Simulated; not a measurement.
# Charge states of Pt_Ge in Ge₃N₄

Pt on a Ge site (Pt_Ge) in Ge₃N₄ (P6₃/m), in a supercell of 56 atoms. The energies are PBEsol results of an electronic-structure code. Formation energies are given with chemical potentials of the pure elements. For Ge that is the Ge-rich limit. Other conditions shift all charge states alike, by an amount that depends on the compounds of Pt too. Each straight piece belongs to one charge state, whose charge is the slope; dots mark the transition levels.

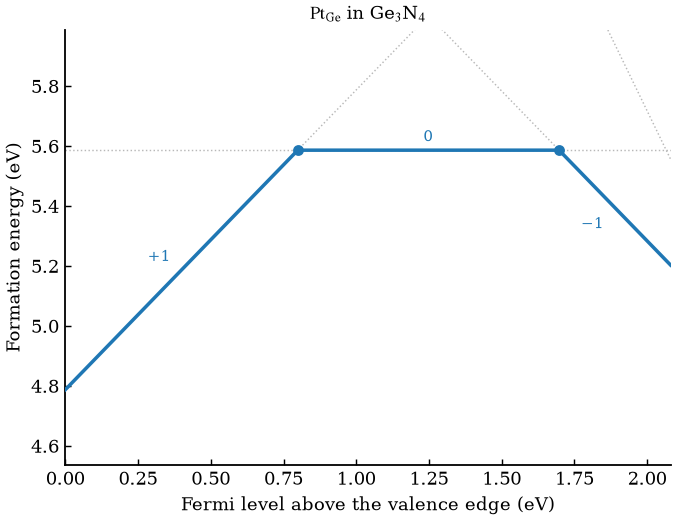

## Questions

1. Which charge state is the lowest with the Fermi level 0.4 eV above the valence edge, and what does the defect cost there?
2. Where is the level ε(+1/0)?
3. Does it act as a donor or an acceptor when the Fermi level is in the middle of the gap?

## Answers

1. +1, at 5.19 eV.
2. 0.80 eV above the valence edge, which is 1.28 eV below the conduction edge.
3. Neither: it is neutral there.

Charge states from +1 to −2 were run. The corrections for finite cell size reach 1.15 eV. The gap of 2.08 eV is that of PBEsol, which is as a rule too small; with a hybrid functional levels can move by several tenths of an eV too. The chemical potential of Pt is that of the pure element; where a compound with the host's elements holds it more firmly, the true limit is lower, which raises all these energies alike and leaves the levels alone. Whether Ge₃N₄ takes this structure at room conditions isn't tested here.

Unless a measurement is named, the values are calculated.

Wall times in the study that this comes from, which may hold more runs than are used here, all on 4 threads of Intel Xeon Platinum 8259CL at 2.50GHz (Skylake/Cascade Lake), shared host:

| run | level | formula | atoms | charge | k-mesh | cutoff | runs | wall time |
| --- | --- | --- | --- | --- | --- | --- | --- | --- |
| relaxation of atoms | PBEsol | Ge23PtN32 | 56 | -2 | 1×1×1 | 420 eV | 1 | 2.7 min |
| relaxation of atoms | PBEsol, spin-polarised | Ge23PtN32 | 56 | -1 | 1×1×1 | 420 eV | 1 | 6.5 min |
| relaxation of atoms | PBEsol | Ge23PtN32 | 56 | 0 | 1×1×1 | 420 eV | 1 | 2.6 min |
| relaxation of atoms | PBEsol, spin-polarised | Ge23PtN32 | 56 | 0 | 1×1×1 | 420 eV | 1 | 3.6 min |
| relaxation of atoms | PBEsol, spin-polarised | Ge23PtN32 | 56 | +1 | 1×1×1 | 420 eV | 2 | 5.4 to 6 min each |
| relaxation of atoms | PBEsol | Ge3N4 | 28 | 0 | 1×1×2 | 420 eV | 1 | 12 s |
| SCF and bands | PBEsol | Ge3N4 | 14 | 0 | 4×4×9 | 420 eV | 2 | 1.7 to 1.8 min each |
| SCF, from a saved state | PBEsol | Ge23PtN32 | 56 | -2 | 2×2×2 | 420 eV | 1 | 81 s |
| SCF, from a saved state | PBEsol | Ge23PtN32 | 56 | 0 | 2×2×2 | 420 eV | 5 | 78 to 85 s each |
| SCF and fields at the nuclei, from a saved state | PBEsol, spin-polarised | Ge23PtN32 | 56 | -1 | 2×2×2 | 420 eV | 1 | 2.6 min |
| SCF and fields at the nuclei, from a saved state | PBEsol, spin-polarised | Ge23PtN32 | 56 | 0 | 2×2×2 | 420 eV | 1 | 2.7 min |
| SCF and fields at the nuclei, from a saved state | PBEsol, spin-polarised | Ge23PtN32 | 56 | +1 | 2×2×2 | 420 eV | 2 | 2.6 to 2.9 min each |
| SCF | PBEsol | Ge3N4 | 28 | 0 | 2×2×4 | 420 eV | 1 | 20 s |
| place-levels (post-processing) | PBEsol | Ge23PtN32 | 56 | 0 | – | – | 1 | 1 s |

Each time is that of one step. Some steps read the files of earlier runs, which need not all be listed here.
